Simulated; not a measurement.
**Run report: In11Ga4ReN16 (charge +1), single-point calculation (part 1 of 2)**

- system: In11Ga4ReN16 (defect cell, 32 atoms in the cell, total charge +1)
- method: DFT PBE, scalar-relativistic, plane waves, PAW, spin-polarised

The structure derives from a Materials Project entry. Figures and captions count atoms from 1; the log counts them from 0 in places.

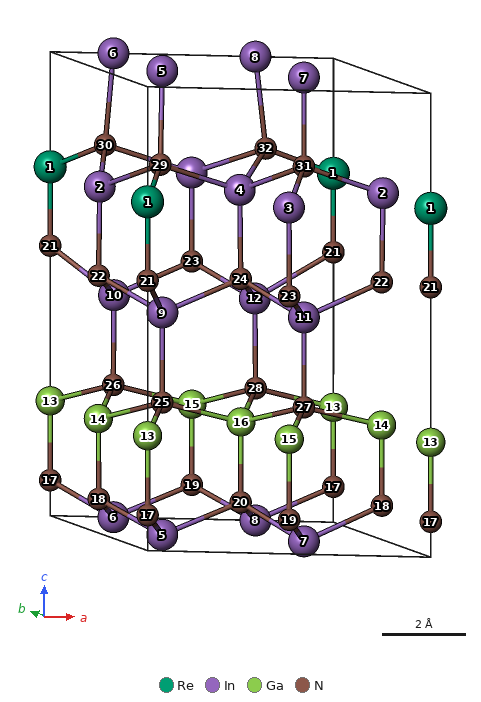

**Figure 1.** The input geometry (ball-and-stick view of the cell of the calculation, seen slightly off an axis; atoms are numbered from 1 in the order of the input).

The input
```yaml
crystal:
  lattice:
    - [6.98576, 0.0, 0.0]
    - [-3.49288, 6.049846, 0.0]
    - [0.0, 0.0, 11.354861]
  atoms:
    - { symbol: Re, position: [-8.15676e-05, 0.0001055861, 0.7520950017], spin: 0.2 }
    - { symbol: In, position: [0.0037966726, 0.5020433644, 0.7470107535] }
    - { symbol: In, position: [0.4979744405, -0.0037803003, 0.7470096622] }
    - { symbol: In, position: [0.4979810575, 0.5020391435, 0.747007449] }
    - { symbol: In, position: [0.1661240668, 0.3325287444, 0.0115977999] }
    - { symbol: In, position: [0.1661231552, 0.8339104458, 0.0115991006] }
    - { symbol: In, position: [0.666588907, 0.3334506216, 0.0042439065] }
    - { symbol: In, position: [0.6675080965, 0.8339119914, 0.0115962335] }
    - { symbol: In, position: [0.1675804679, 0.3354368493, 0.4903638457] }
    - { symbol: In, position: [0.1675838362, 0.8324527716, 0.490365602] }
    - { symbol: In, position: [0.666586253, 0.333446736, 0.4870113373] }
    - { symbol: In, position: [0.6645924736, 0.832452091, 0.4903644683] }
    - { symbol: Ga, position: [-7.87847e-05, 0.0001225846, 0.2476956316] }
    - { symbol: Ga, position: [-0.002331244, 0.4989973663, 0.2470927066] }
    - { symbol: Ga, position: [0.5010558913, 0.0023796252, 0.2470888147] }
    - { symbol: Ga, position: [0.5010565247, 0.4989993753, 0.2470897488] }
    - { symbol: "N", position: [-7.84038e-05, 0.0001183994, 0.0764873274] }
    - { symbol: "N", position: [-0.0007356576, 0.4997907234, 0.0736539285] }
    - { symbol: "N", position: [0.5002468886, 0.0007730899, 0.0736491974] }
    - { symbol: "N", position: [0.5002498206, 0.499789296, 0.0736489501] }
    - { symbol: "N", position: [-8.35105e-05, 0.0001100222, 0.5821041976], spin: 0.2 }
    - { symbol: "N", position: [-0.0014596593, 0.4994253607, 0.5553169423] }
    - { symbol: "N", position: [0.500608664, 0.0014951051, 0.5553190966] }
    - { symbol: "N", position: [0.5006089342, 0.4994237837, 0.5553151766] }
    - { symbol: "N", position: [0.1656870611, 0.331652733, 0.2967207979] }
    - { symbol: "N", position: [0.1656874181, 0.8343620925, 0.2967236264] }
    - { symbol: "N", position: [0.6665905777, 0.3334541664, 0.2933133109] }
    - { symbol: "N", position: [0.6684008343, 0.8343641475, 0.2967212807] }
    - { symbol: "N", position: [0.144252174, 0.2887714249, 0.8125473174], spin: 0.2 }
    - { symbol: "N", position: [0.1442440784, 0.8557688489, 0.812551503], spin: 0.2 }
    - { symbol: "N", position: [0.6665822742, 0.333431451, 0.8127650688] }
    - { symbol: "N", position: [0.7112550436, 0.8557683233, 0.8125520974], spin: 0.2 }
magnetization:
  spin_polarized: true
total_charge: 1
basis:
  ecutwfc: 420
  fft_grid_basis: typed
kpoints:
  mp_grid: { grid: [3, 3, 1] }
hamiltonian:
  xc: pbe
  pseudopotentials: { kind: paw }
scf:
  occupations: { method: gaussian, width: 0.05 }
output:
  forces: true
  stress: false
  eigenvalues: true
  bader: true
  write_density: true
  volumetric_format: npy
  populations: true
```

Launch command:
```bash
dft run input.yaml --threads 4 --pin off --max-ram 10240MiB --backend cpu --events-out ev --progress --plain --runs-dir out
```

Log
```
Warning: the atoms were moved onto the symmetric positions of the space group found under crystal.symmetry.tolerance 1.0e-5 (fractional; no operation is sought that the atoms, as they stand in a round, miss by more than twice it, and no atom is moved by as much as it), and the run uses the moved positions. Before a round's move an operation carried an atom to 8.51e-5 Å from where it should land, the largest such distance. Atom 1 (counting from 0) moved farthest, by 4.25e-5 Å; the longest move in fractions of the cell, of whichever atom, is 0.67 of the tolerance, in 1 round. To run the atoms as typed, lower crystal.symmetry.tolerance until the operations that they miss are no longer found, or set crystal.symmetry.detect: false (a key that needs symmetry detection or time reversal refuses this as the deck is read). The positions used, in the order of the run's atom list: position: [-8.411938593750766e-5, 0.0001055861, 0.7520950017]; position: [0.0037904668640624467, 0.50204125395, 0.74700910125]; position: [0.49797293741406246, -0.0037803003, 0.7470096622]; position: [0.49797696221406246, 0.50204125395, 0.74700910125]; position: [0.16612745976406254, 0.3325287444, 0.0115977999]; position: [0.16612661261406247, 0.8339112186, 0.01159766705]; position: [0.6665883983640625, 0.3334506216, 0.0042439065]; position: [0.6675107811140625, 0.8339112186, 0.01159766705]; position: [0.1675815122140625, 0.3354368493, 0.4903638457]; position: [0.1675848143640625, 0.8324524312999999, 0.49036503515]; position: [0.6665864555640625, 0.333446736, 0.4870113373]; position: [0.6645937920640624, 0.8324524312999999, 0.49036503515]; position: [-7.562013593748974e-5, 0.0001225846, 0.2476956316]; position: [-0.00233110913593748, 0.4989983708, 0.2470912277]; position: [0.5010529001640625, 0.0023796252, 0.2470888147]; position: [0.5010556550640625, 0.4989983708, 0.2470912277]; position: [-7.771273593747843e-5, 0.0001183994, 0.0764873274]; position: [-0.0007350035359374867, 0.4997900097, 0.0736514393]; position: [0.5002496325140625, 0.0007730899, 0.0736491974]; position: [0.5002511883640625, 0.4997900097, 0.0736514393]; position: [-8.190133593750926e-5, 0.0001100222, 0.5821041976]; position: [-0.0014593173359374973, 0.4994245722, 0.55531605945]; position: [0.5006106401140625, 0.0014951051, 0.5553190966]; position: [0.5006100646640624, 0.4994245722, 0.55531605945]; position: [0.1656894540640625, 0.331652733, 0.2967207979]; position: [0.1656884532140625, 0.83436312, 0.29672245355]; position: [0.6665901707640625, 0.3334541664, 0.2933133109]; position: [0.6684008419140625, 0.83436312, 0.29672245355]; position: [0.14424880001406248, 0.2887714249, 0.8125473174]; position: [0.14424176661406246, 0.8557685861, 0.8125518002000001]; position: [0.6665788130640625, 0.333431451, 0.8127650688]; position: [0.7112529946140626, 0.8557685861, 0.8125518002000001];
Warning: at least one further symmetry operation maps every atom of the structure, as the run holds it, onto an atom to within 2.49e-5 (fractional), and is not used: no operation is sought that the atoms, as the run holds them, miss by more than 2.00e-5, twice crystal.symmetry.tolerance (1.0e-5). The run uses 2 unitary operations. The run imposes no operation that its atoms and lattice do not hold. Figures that only the operations left out would make equal are not made equal, and some can differ by far more than the structure misses those operations by: interpolated phonon frequencies and what the tetrahedron methods give by atom among them (crystal.symmetry.tolerance lists what is known). If the more symmetric structure is meant (of a frozen-density pass: in the run whose state it reads), write the positions to more decimals or symmetrise them. If the atoms are displaced on purpose, the operation is rightly left out
Engine: dft, aarch64-unknown-linux-gnu
Pseudopotentials: kind: paw
Pseudopotential: Re, paw, valence charge 15, recommended cutoff 420 eV (normal), Re.paw
Pseudopotential: In, paw, valence charge 13, recommended cutoff 420 eV (normal), In.paw
Pseudopotential: Ga, paw, valence charge 13, recommended cutoff 420 eV (normal), Ga.paw
Pseudopotential: N, paw, valence charge 5, recommended cutoff 420 eV (normal), N.paw
Functional definition: PBE
  parameter kappa = 0.804
  parameter beta = 0.06672455060314922
  exchange = pbe_x(kappa = kappa, mu = beta*pi^2/3)
  correlation = pbe_c(beta = beta)
Crystal: 32 atoms, lattice volume = 479.888 Å³
Basis set: ecut = 420 eV, 9415 PW (Γ), exchange–correlation on 96×96×160 points (8 copies of the dense FFT grid, shifted against one another)
Bands: 177, of which v1, the nominal top of the filled ones, is band 145 counted from 1 (144 counted from 0)
Symmetry: 2 space group operations
Space group: Cm (ITA 8), of the structure as read, at distance tolerance 7.8e-5 Å
Magnetic group: BNS 8.32 (UNI 39), of the structure as read, at distance tolerance 7.8e-5 Å
k-points: 4 of 9 (time reversal used)
Non-local potential: Re, projectors of the file, l = 0: 3, l = 1: 2, l = 2: 2, l = 3: 1
Non-local potential: In, projectors of the file, l = 0: 2, l = 1: 2, l = 2: 2, l = 3: 2
Non-local potential: Ga, projectors of the file, l = 0: 2, l = 1: 2, l = 2: 3, l = 3: 1
Non-local potential: N, projectors of the file, l = 0: 2, l = 1: 2, l = 2: 1
PAW form: soft (Blöchl's): semilocal exchange-correlation on the pseudo side does not see the compensation charge
PAW one-centre angular grid: Re, 590 points (default); XC on 64 Gauss nodes
PAW one-centre angular grid: In, 590 points (default); XC on 64 Gauss nodes
PAW one-centre angular grid: Ga, 590 points (default); XC on 64 Gauss nodes
PAW one-centre angular grid: N, 110 points (default); XC on 64 Gauss nodes
Initial density: superposition of atomic densities (chi_scale 0.1, normalization cell, long waves kept (reshape's long-wave potential 0.25 eV rms))
Starting moments: Σ|m| = 1 μB on 5 of 32 sites
Initial wavefunctions: pseudopotential atomic-orbital guess
Functional: x = pbe(κ = 0.804, μ = 0.2195149727645171), c = pbe(β = 0.06672455060314922)
SCF iter   1: F=—  HF=-93729.759456 eV  |F-HF|=—  |Δ(HF+E_count)|=         —  Δρ=4.16e-2 (↑4.16e-2 ↓4.08e-2)  dr2=4.45e1  dr2_m=7.86e-2  M=0.279 μB ∫|m|=0.293 μB  β_m=0.30  ethr=3.10e-3  ⟨swp⟩=6.0  Hψ=5060  notcnv=0  defer=2
Mixer restart at iter 1: flushing history
preconditioner: auto → Resta (q_TF=auto, 2.507 Å⁻¹)  ε∞=4.6  [insulator: Δε(μ)=0.259 eV  Ē_g=14.955 eV  σ=0.050 eV  W_gap=0.54  n_scr=134 (ndim 8)  ℏωp=28.4 eV  f_vac=0.000  D(μ)=9.14/eV (n_scr^D=42)  ε∞_Penn≈4.6]
spin=Collinear: Resta preconditioning applied to the charge; magnetization (m = ρ↑ − ρ↓) channel mixes plain (no charge-response kernel on spin).
SCF iter   2: F=—  HF=-93724.129067 eV  |F-HF|=—  |Δ(HF+E_count)|=    5.63e0  Δρ=2.22e-2 (↑2.16e-2 ↓2.22e-2)  dr2=9.31e0  dr2_m=4.01e-2  M=0.283 μB ∫|m|=0.292 μB  β_m=0.41  ethr=3.10e-3  ⟨swp⟩=2.0  Hψ=1962  notcnv=0  defer=210
SCF iter   3: F=—  HF=-93726.892138 eV  |F-HF|=—  |Δ(HF+E_count)|=    2.76e0  Δρ=1.18e-2 (↑1.08e-2 ↓1.18e-2)  dr2=2.10e0  dr2_m=8.87e-3  M=0.263 μB ∫|m|=0.273 μB  β_m=0.70  ethr=3.10e-3  ⟨swp⟩=2.0  Hψ=1708  notcnv=0  defer=214
SCF iter   4: F=—  HF=-93728.566893 eV  |F-HF|=—  |Δ(HF+E_count)|=    1.67e0  Δρ=3.14e-3 (↑3.14e-3 ↓3.09e-3)  dr2=1.62e-1  dr2_m=3.28e-5  M=0.239 μB ∫|m|=0.256 μB  β_m=0.74  ethr=7.28e-4  ⟨swp⟩=2.9  Hψ=2623  notcnv=0  defer=214
SCF iter   5: F=—  HF=-93728.589908 eV  |F-HF|=—  |Δ(HF+E_count)|=   2.30e-2  Δρ=1.62e-3 (↑1.62e-3 ↓1.60e-3)  dr2=5.28e-2  dr2_m=5.75e-6  M=0.237 μB ∫|m|=0.255 μB  β_m=0.77  ethr=5.60e-5  ⟨swp⟩=3.0  Hψ=2730  notcnv=0  defer=196
SCF iter   6: F=—  HF=-93728.605591 eV  |F-HF|=—  |Δ(HF+E_count)|=   1.57e-2  Δρ=8.62e-4 (↑8.62e-4 ↓8.57e-4)  dr2=1.78e-2  dr2_m=1.09e-6  M=0.240 μB ∫|m|=0.259 μB  β_m=0.69  ethr=1.83e-5  ⟨swp⟩=2.0  Hψ=2592  notcnv=0  defer=196
SCF iter   7: F=—  HF=-93728.605101 eV  |F-HF|=—  |Δ(HF+E_count)|=   4.90e-4  Δρ=2.54e-4 (↑2.54e-4 ↓2.53e-4)  dr2=1.43e-3  dr2_m=4.43e-7  M=0.241 μB ∫|m|=0.260 μB  β_m=0.84  ethr=6.17e-6  ⟨swp⟩=2.0  Hψ=1912  notcnv=0  defer=196
SCF iter   8: F=—  HF=-93728.606126 eV  |F-HF|=—  |Δ(HF+E_count)|=   1.02e-3  Δρ=1.98e-4 (↑1.98e-4 ↓1.97e-4)  dr2=8.59e-4  dr2_m=2.34e-7  M=0.243 μB ∫|m|=0.262 μB  β_m=0.71  ethr=4.96e-7  ⟨swp⟩=2.0  Hψ=2532  notcnv=0  defer=196
SCF iter   9: F=—  HF=-93728.606048 eV  |F-HF|=—  |Δ(HF+E_count)|=   7.82e-5  Δρ=4.02e-5 (↑4.02e-5 ↓4.02e-5)  dr2=3.57e-5  dr2_m=1.05e-7  M=0.244 μB ∫|m|=0.263 μB  β_m=0.78  ethr=2.97e-7  ⟨swp⟩=2.0  Hψ=2444  notcnv=0  defer=196
SCF iter  10: F=—  HF=-93728.606405 eV  |F-HF|=—  |Δ(HF+E_count)|=   3.57e-4  Δρ=1.68e-5 (↑1.68e-5 ↓1.66e-5)  dr2=5.86e-6  dr2_m=7.27e-8  M=0.245 μB ∫|m|=0.264 μB  β_m=0.80  ethr=1.24e-8  ⟨swp⟩=2.0  Hψ=2572  notcnv=0  defer=196
SCF iter  11: F=—  HF=-93728.606410 eV  |F-HF|=—  |Δ(HF+E_count)|=   5.66e-6  Δρ=1.18e-5 (↑1.16e-5 ↓1.18e-5)  dr2=2.66e-6  dr2_m=5.85e-8  M=0.245 μB ∫|m|=0.265 μB  β_m=0.71  ethr=2.03e-9  ⟨swp⟩=2.0  Hψ=2532  notcnv=0  defer=196
SCF iter  12: F=—  HF=-93728.606410 eV  |F-HF|=—  |Δ(HF+E_count)|=   4.34e-9  Δρ=4.68e-6 (↑4.20e-6 ↓4.68e-6)  dr2=1.85e-7  dr2_m=4.58e-8  M=0.246 μB ∫|m|=0.265 μB  β_m=0.86  ethr=9.20e-10  ⟨swp⟩=2.0  Hψ=2442  notcnv=0  defer=196
SCF iter  13: F=—  HF=-93728.606411 eV  |F-HF|=—  |Δ(HF+E_count)|=   2.39e-7  Δρ=3.70e-6 (↑3.58e-6 ↓3.70e-6)  dr2=1.76e-7  dr2_m=2.61e-8  M=0.246 μB ∫|m|=0.266 μB  β_m=0.79  ethr=6.39e-11  ⟨swp⟩=2.0  Hψ=2569  notcnv=0  defer=196
SCF iter  14: F=—  HF=-93728.606411 eV  |F-HF|=—  |Δ(HF+E_count)|=   7.65e-9  Δρ=2.27e-6 (↑2.27e-6 ↓1.98e-6)  dr2=1.66e-8  dr2_m=1.67e-8  M=0.247 μB ∫|m|=0.267 μB  β_m=0.89  ethr=6.10e-11  ⟨swp⟩=2.0  Hψ=2444  notcnv=0  defer=196
SCF iter  15: F=—  HF=-93728.606411 eV  |F-HF|=—  |Δ(HF+E_count)|=   2.13e-8  Δρ=1.52e-6 (↑1.44e-6 ↓1.52e-6)  dr2=1.00e-8  dr2_m=7.86e-9  M=0.247 μB ∫|m|=0.267 μB  β_m=0.95  ethr=5.74e-12  ⟨swp⟩=2.0  Hψ=2574  notcnv=0  defer=196
SCF iter  16: F=—  HF=-93728.606411 eV  |F-HF|=—  |Δ(HF+E_count)|=   1.25e-8  Δρ=1.16e-6 (↑9.72e-7 ↓1.16e-6)  dr2=1.34e-8  dr2_m=2.24e-9  M=0.248 μB ∫|m|=0.268 μB  β_m=0.84  ethr=3.48e-12  ⟨swp⟩=2.0  Hψ=2574  notcnv=0  defer=196
SCF iter  17: F=-93728.606411 eV  HF=-93728.606411 eV  |F-HF|=1.53e-9  |Δ(HF+E_count)|=   1.41e-9  Δρ=4.11e-7 (↑3.60e-7 ↓4.11e-7)  dr2=2.58e-9  dr2_m=1.93e-10  M=0.248 μB ∫|m|=0.268 μB  ethr=3.48e-12  ⟨swp⟩=9.5  Hψ=6499  notcnv=0
SCF 1 converged in 17 iterations: F = -93728.606411 eV  dr2 = 2.58e-9
  greatest PAW one-centre occupation: 1.000 electrons in one spin orbital (limit 2), on the Re atom at site 0 (counted from 0), in its partial waves of l = 0
```

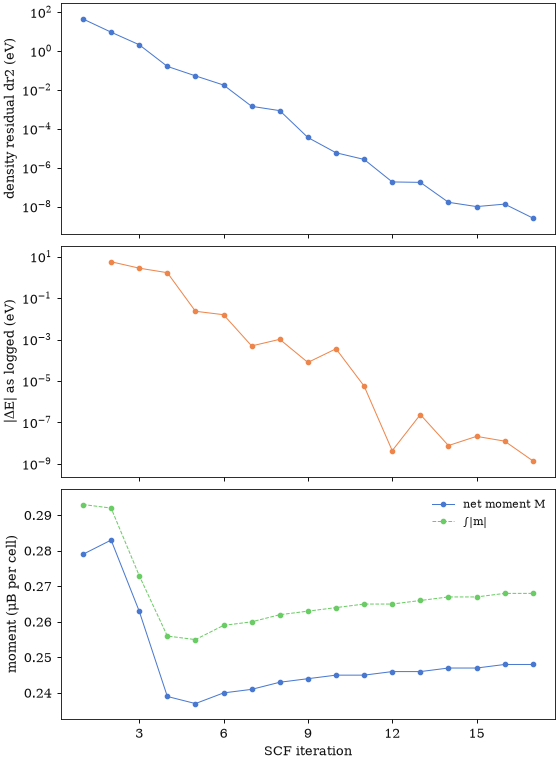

**Figure 2.** Convergence of the self-consistent field: density residual dr2, size of the energy change and magnetic moment against the SCF iteration. The residual falls almost steadily, with no more than small rises. The net moment stays at 0.2 μB per cell.

```
SCF converged after 17 iterations
Magnetization: 0.2481 μB (144.6240 up, 144.3760 down)
Absolute magnetization: 0.2665 μB (∫|ρ↑−ρ↓|, with the PAW one-centre terms)
Spin contamination: 0.0004 ħ² per cell (⟨S²⟩ above its minimum at these occupations)
Per-site moments (μB) at R_I (Å): [(0.04725650824340407, 0.7740328691143732), (0.0037822038469987555, 0.8961230201905179), (0.0037813513174408775, 0.8961223823467551), (0.003782203846998665, 0.8961230201905181), (0.0007700204772978516, 0.883031736350614), (0.0007700641371604497, 0.8830260393229837), (2.921912266960953e-5, 0.8915949762226766), (0.0007700641371603897, 0.8830260393229837), (0.0001374341511570498, 0.8850558186281253), (0.00013733498247867046, 0.8850524020136347), (0.0003894435249616953, 0.888043376800019), (0.00013733498247871803, 0.8850524020136347), (7.89949513894682e-5, 0.801919179765661), (0.0005740406732831588, 0.8123809494938332), (0.0005740355811426869, 0.8123802759168152), (0.000574040673283134, 0.8123809494938332), (0.004396127076805906, 0.801919179765661), (0.005365767343066362, 0.8123809494938332), (0.005365485439341236, 0.8123802759168152), (0.0053657673430663405, 0.8123809494938332), (0.0022470760135011297, 0.7962165552083762), (0.002982173534255637, 0.8850524020136347), (0.0029816539922036824, 0.8850524806050927), (0.0029821735342557116, 0.8850524020136347), (0.0032037286444684845, 0.8586288138674057), (0.003203412765474891, 0.8586149549160679), (0.0021986768310173193, 0.8541141008799386), (0.0032034127654747544, 0.8586149549160684), (0.002790032463479889, 0.7740328691143732), (0.0027909485760625307, 0.7740336612088178), (0.0019991808898824014, 0.8961223823467551), (0.0027909485760624175, 0.7740336612088173)]
Free energy (F): -93728.606411 eV
Harris-Foulkes:  -93728.606411 eV  (|F-HF|=1.53e-9)
Internal energy: -93728.593564 eV  (E = F + TS)
E sigma→0 (E₀):  -93728.599987 eV
Entropy (-TS):   -0.012847 eV (-0.401 meV/atom)
Fermi energy:    10.395179 eV
--- Per-component energies (eV) ---
  E_band       = -434.891794
  E_kinetic    = 5722.420608
  E_local      = -24035.901168  (includes V_loc(G=0)·N_el)
  E_nonlocal   = 6553.223705
  E_hartree    = 9818.783116
  E_xc         = -3977.522639
  E_vxc        = -2810.521911  (∫ρ·V_xc dr)
  E_paw        = -64397.280545  (= ΣΔE_a)
  E_vpaw       = -5501.678860  (= ΣTr[D̂ρ^β])
  E_aug_tail   = 0.001189  (compensation charges beyond the density's cutoff)
  E_ewald      = -23412.317830
  E_smearing   = -0.012847  (= −TS)
  E_closure    = 0.000000  (closes the sum)
  E_deformation_potential = 16.645445  (in the stress; not in F)
  Σ components = -93728.606411   (vs F -93728.606411, Δ=0.00e0)
```

Run time: the run behind this (32 atoms in its input) needed 4.4 min on 4 threads of Arm Neoverse N1, with a peak memory of 2.1 GiB. The host was shared, so the time is rough. The program was a development build.
